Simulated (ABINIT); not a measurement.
# Neighbours in MgTe, shell by shell

MgTe, hexagonal, space group P6₃mc (No. 186); a = 4.541 Å and c = 7.393 Å. Cell and atoms were relaxed with PBE with D3(BJ) dispersion in ABINIT.

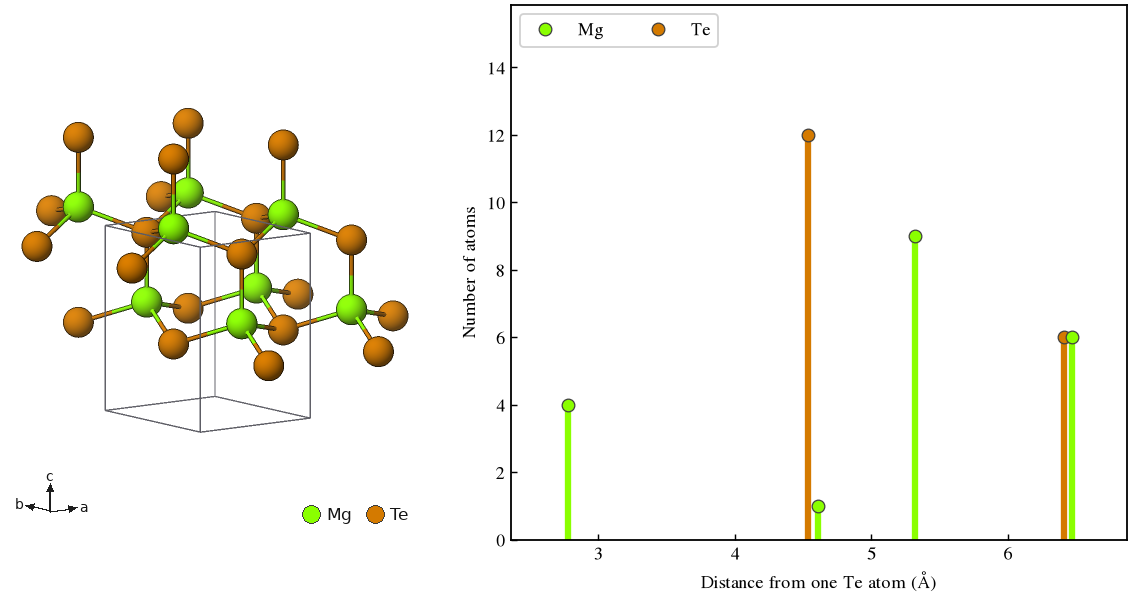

Counting outward from one Te, the atoms come in shells: 4 Mg at 2.78 Å, 12 Te at 4.54 Å, 1 Mg at 4.61 Å and 9 Mg at 5.32 Å. These are the distances at which a pair distribution function of the crystal peaks. The nearest other Te atoms lie 4.54 Å away, 1.63 times as far as the first shell.

```
distance (Å)  element  atoms
       2.778       Mg      4
       4.537       Te     12
       4.612       Mg      1
       5.325       Mg      9
       6.416       Te      6
       6.473       Mg      6
```

The run (ABINIT, relax cell and atoms, PBE+D3(BJ), MgTe, 4 atoms, k-mesh 6×6×4, cutoff 544.2 eV) took 3.3 min on 4 MPI ranks of Intel Xeon Platinum 8488C (Sapphire Rapids), shared host.
